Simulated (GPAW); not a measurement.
# ZnS (Wurtzite-2H): what the settings do to the optical spectrum

Settings are changed, step by step, from a base run on ZnS (Wurtzite-2H). The cell comes from an older database entry, whose edges can differ from later determinations, mostly by under a per cent.

Program: GPAW 26.7.0. Level of theory: DFT, PBE, plane-wave PAW (GPAW data sets), scalar-relativistic, RPA, optical limit. Results are calculated unless marked as measured.

The database entry behind the starting cell differs from later determinations by our own check (about 0.4 % short), so it need not match the best structure at ambient conditions.

## (1) Starting point

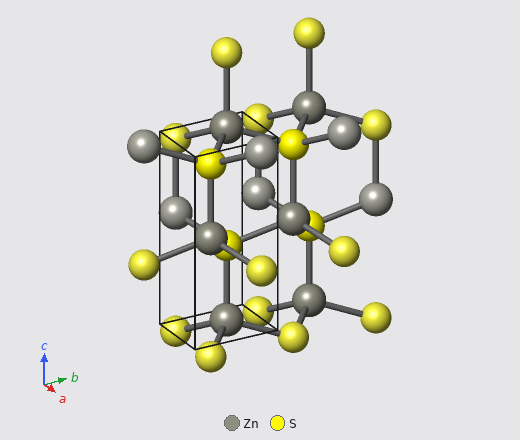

Start, viewed slightly off an axis; zinc grey, sulfur yellow. 1×2×1 cells are drawn. Some periodic images of atoms are drawn too.

Coordinates:

```xyz
4
Lattice="3.8110 0.0000 0.0000 -1.9055 3.3004 0.0000 0.0000 0.0000 6.2340" Properties=species:S:1:pos:R:3 pbc="T T T"
Zn    1.9055    1.1001    3.1170
Zn    0.0000    2.2003    0.0000
S     1.9055    1.1001    5.5171
S     0.0000    2.2003    2.4001
```

## (2) Bands for the response

The response needs many more empty bands than the density does.

This step: DFT, PBE, plane-wave PAW (GPAW data sets), scalar-relativistic, bands at fixed density (GPAW 26.7.0).

File nscf.py:

```python
from ase.dft.bandgap import bandgap
from gpaw import GPAW, FermiDirac

calc = GPAW('gs.gpw').fixed_density(kpts={'size': (12, 12, 6), 'gamma': True}, nbands=67, convergence={'bands': 61},
                                    occupations=FermiDirac(0.001), txt='nscf.txt')
print('gap (eV)', bandgap(calc, output=None)[0])
print('direct gap (eV)', bandgap(calc, direct=True, output=None)[0])
print('top band over the Fermi level (eV)', min(calc.get_eigenvalues(kpt=k)[60] for k in range(len(calc.get_ibz_k_points()))) - calc.get_fermi_level())
calc.write('full.gpw', mode='all')
```

The run is started by

```bash
$ OMP_NUM_THREADS=1 python nscf.py
```

Numbers of over 12 decimals in the logs are rounded to 6 here.

The log of the run:

```text
Diagonalizing LCAO Hamiltonian
Converting LCAO to pw mode
convergence criteria:
- Maximum integral of absolute [eigenst]ate change: 4e-08 eV^2 / valence electron
maximum number of iterations: 150

SCF iterations
|iter     |      energy | eigst |  dens |
|iter:   1||             | +4.00 |       |
|iter:   2||             | +2.76 |       |
|iter:   3||             | +1.97 |       |
[...]
|iter:  18||             | -7.05 |       |
|iter:  19||             | -7.30 |       |
|iter:  20||             | -7.55c|       |
SCF steps: 20
  __  _  _
 | _ |_)|_||  |
 |__||  | ||/\| - 26.7.0

Versions:
  Python: 3.12.14
  ASE:    3.29.0
  Numpy:  2.5.5
  Scipy:  1.18.1
  Libxc:  7.0.0

Input parameters:
  mode=PW(ecut=550.0),
  convergence={'bands': 61},
  gpts=array([21, 21, 35]),
  kpts=MonkhorstPack(size=(12, 12, 6), gamma=True),
  maxiter=150,
  nbands=67,
  occupations=Occupations(name='fermi-dirac', width=0.001, fixmagmom=False),
  parallel={},
  xc=XC(name='PBE')

--- standard output ---
gap (eV) 2.243011
direct gap (eV) 2.243011
top band over the Fermi level (eV) 30.939123
```

Run time: 8.9 min. Hardware: 1 thread of Arm Neoverse V1, shared host; peak memory 0.46 GiB.

This step gave:

* gap on the k-mesh: 2.243 eV
* direct gap on the mesh: 2.243 eV

## (3) Dielectric function, RPA

Local fields let the induced charge screen the field inside the cell, which as a rule lowers ε, most along directions where the density is uneven.

This step: DFT, PBE, plane-wave PAW (GPAW data sets), scalar-relativistic, RPA, optical limit (GPAW 26.7.0).

File df.py:

```python
from gpaw.response.df import DielectricFunction

df = DielectricFunction('full.gpw', frequencies={'type': 'nonlinear', 'domega0': 0.03, 'omega2': 8},
                        ecut=70,
                        eta=0.12,
                        nbands=61,
                        txt='df.txt')
for direction in ['x', 'z']:
    df.get_dielectric_function(xc='RPA', direction=direction, filename=f'df_{direction}.csv')
```

The run is started by

```bash
$ OMP_NUM_THREADS=1 python df.py
```

The log of the run:

```text
Using integrator: PointIntegrator
NonLinearFrequencyDescriptor(from 0.000 to 48.339 eV, 461 points)
Nonperiodic BCs:  [False False False]
Using integrator: PointIntegrator
NonLinearFrequencyDescriptor(from 0.000 to 48.339 eV, 461 points)
Nonperiodic BCs:  [False False False]

Calculating chi0 body with:
    Ground state adapter containing:
    Number of spins: 1
    Number of kpoints: 864
    Number of irreducible kpoints: 100
    Number of completely occupied states: 18
    Number of partially occupied states: 18

    Linear response parametrization:
    q_c: [0.0, 0.0, 0.0]
[...]
Calculating chi0 optical extensions with:
    Ground state adapter containing:
    Number of spins: 1
    Number of kpoints: 864
    Number of irreducible kpoints: 100
    Number of completely occupied states: 18
    Number of partially occupied states: 18

    Linear response parametrization:
    Number of frequency points: 461
    Planewave cutoff: 70.0
    Number of bands: 61
    Number of planewaves: 99
    Broadening (eta): 0.12
Integrating chi0 head and wings.

Symmetries of q_c:
    Direct symmetries (Uq -> q): 6
    Indirect symmetries (TUq -> q): 6
In total 12 allowed symmetries.

100 groups of equivalent kpoints. 88.425926% reduction.

Integral kind: spectral function wings
```

It took 66 s on 1 thread; peak memory 0.47 GiB.

This step gave:

- electronic dielectric constant ε∞, mean over x, y and z (by symmetry where fewer were run): 5.514
- main peak of Im epsilon, first axis: 5.279 eV

The Im ε has structure finer than the step of the table below, so its rows give means over 0.5 eV, whole bins alone (the curve runs from 0 to 14.0 eV). Peaks (eV: height): E ∥ x 5.27: 9.75, 5.82: 9.52; E ∥ z 5.27: 11.4, 6.93: 7.53.

Values under the direct gap are tails of Lorentzian lines. The Im ε by photon energy; means over each step:

```
photon energy (eV)   E ∥ x   E ∥ z
               0.5  0.0181  0.0194
               1.0  0.0400  0.0431
               1.5  0.0749  0.0825
               2.0   0.230   0.274
               2.5   0.586   0.864
               3.0    1.18   0.991
               3.5    1.54    1.81
               4.0    2.75    2.38
               4.5    4.80    5.02
               5.0    6.72    8.74
               5.5    8.35    9.41
               6.0    7.95    7.03
               6.5    7.10    5.74
               7.0    6.92    7.05
               7.5    5.97    5.75
               8.0    4.96    4.54
               8.5    4.68    4.49
               9.0    3.77    3.65
               9.5    3.00    2.87
              10.0    3.10    2.81
              10.5    2.80    2.79
              11.0    2.33    2.20
              11.5    2.02    1.87
              12.0    1.63    1.54
              12.5    1.40    1.44
              13.0    1.25    1.11
              13.5    1.08    1.04
```

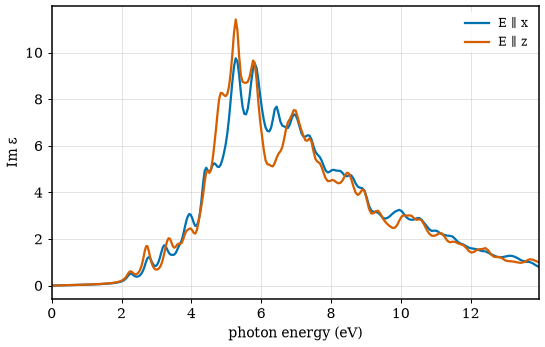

Im ε, plotted against photon energy.

## (4) ALDA kernel with scissors of 2 eV

The adiabatic LDA kernel adds short-range exchange and correlation to the response; in crystals it binds no excitons.

This step: DFT, PBE, plane-wave PAW (GPAW data sets), scalar-relativistic, linear-response TDDFT with the ALDA kernel, optical limit (GPAW 26.7.0).

df.py: that of step 3 with these lines changed.

```diff
@@ -6,4 +6,5 @@
                         nbands=61,
+                        eshift=2,
                         txt='df.txt')
 for direction in ['x', 'z']:
-    df.get_dielectric_function(xc='RPA', direction=direction, filename=f'df_{direction}.csv')
+    df.get_dielectric_function(xc='ALDA', direction=direction, filename=f'df_{direction}.csv')
```

The run is started by

```bash
$ OMP_NUM_THREADS=1 python df.py
```

The log of the run:

```text
Using integrator: PointIntegrator
NonLinearFrequencyDescriptor(from 0.000 to 48.339 eV, 461 points)
Nonperiodic BCs:  [False False False]
Using integrator: PointIntegrator
NonLinearFrequencyDescriptor(from 0.000 to 48.339 eV, 461 points)
Nonperiodic BCs:  [False False False]

Calculating chi0 body with:
    Ground state adapter containing:
    Number of spins: 1
    Number of kpoints: 864
    Number of irreducible kpoints: 100
    Number of completely occupied states: 18
    Number of partially occupied states: 18

    Linear response parametrization:
    q_c: [0.0, 0.0, 0.0]
[...]
Calculating chi0 optical extensions with:
    Ground state adapter containing:
    Number of spins: 1
    Number of kpoints: 864
    Number of irreducible kpoints: 100
    Number of completely occupied states: 18
    Number of partially occupied states: 18

    Linear response parametrization:
    Number of frequency points: 461
    Planewave cutoff: 70.0
    Number of bands: 61
    Number of planewaves: 99
    Broadening (eta): 0.12
Integrating chi0 head and wings.

Symmetries of q_c:
    Direct symmetries (Uq -> q): 6
    Indirect symmetries (TUq -> q): 6
In total 12 allowed symmetries.

100 groups of equivalent kpoints. 88.425926% reduction.

Integral kind: spectral function wings
```

It took 76 s on 1 thread; peak memory 1 GiB.

Read-outs, printed or worked out from the files:

* electronic dielectric constant ε∞, mean over x, y and z (by symmetry where fewer were run): 4.615
* main peak of Im epsilon, first axis: 7.261 eV

The Im ε, E ∥ x has structure finer than the step of the table below, so its rows give means over 1 eV, whole bins alone (the curve runs from 0 to 14.0 eV). Peaks (eV: height): base run 5.3: 9.75, 5.8: 9.52; ALDA kernel with scissors of 2 eV 7.3: 10.6, 7.8: 10.1.

The runs together, line E ∥ x. Im ε, E ∥ x against photon energy; means over each step:

```
photon energy (eV)  base run  ALDA kernel with scissors of 2 eV
                 1    0.0415                             0.0142
                 2     0.245                             0.0327
                 3      1.13                             0.0662
                 4      2.91                              0.279
                 5      6.83                               1.26
                 6      7.78                               3.35
                 7      6.77                               7.63
                 8      5.08                               8.17
                 9      3.79                               7.03
                10      3.00                               5.24
                11      2.38                               3.88
                12      1.66                               3.16
                13      1.24                               2.38
```

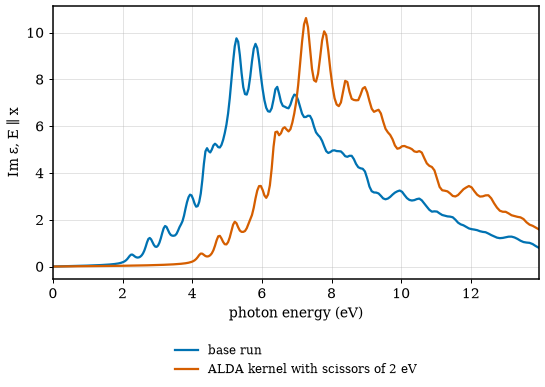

Im ε, E ∥ x against photon energy.

ε∞ goes from 5.51 to 4.61 and the main peak goes from 5.28 to 7.26 eV, at about the same cost with the bands' step included (this step alone took 76 s, against 66 s). Kernel and scissors change together here, so their effects are mixed.

## (5) Summary of results

```yaml
electronic_dielectric_constant_eps_infinity_mean_over_x_y_and_z_by_symmetry_where_fewer_were_run_rpa: 5.51
main_peak_of_im_epsilon_first_axis: 5.28 eV
```

**Reading.** ε∞ moves in “ALDA kernel with scissors of 2 eV” (-16 %). On the mesh the gap is 2.24 eV and the least direct gap 2.24 eV. In the base spectrum excitons and phonon-assisted transitions are missing; PBE gaps are as a rule too small, which pulls the onset down and ε∞ up. The sum runs over mesh points, so small or evenly spaced maxima can still be ripples of the mesh. In this version of GPAW the matrix elements of the optical limit are incomplete, which can lower ε − 1 by up to a tenth where first-row anions or d states rule, and shift it by more in d metals.

[Machine, clock and banner lines and Python warnings are left out of the logs.]

[Logs are printed without paths, hosts, clocks, repeated set-up lines and the standing remarks that a program may print on its own settings, such as how far it seeks lower states.]

[Hosts, paths, dates, database ids (printed as entryN), source tags and the programs' standing remarks are cut or masked in the printed files.]
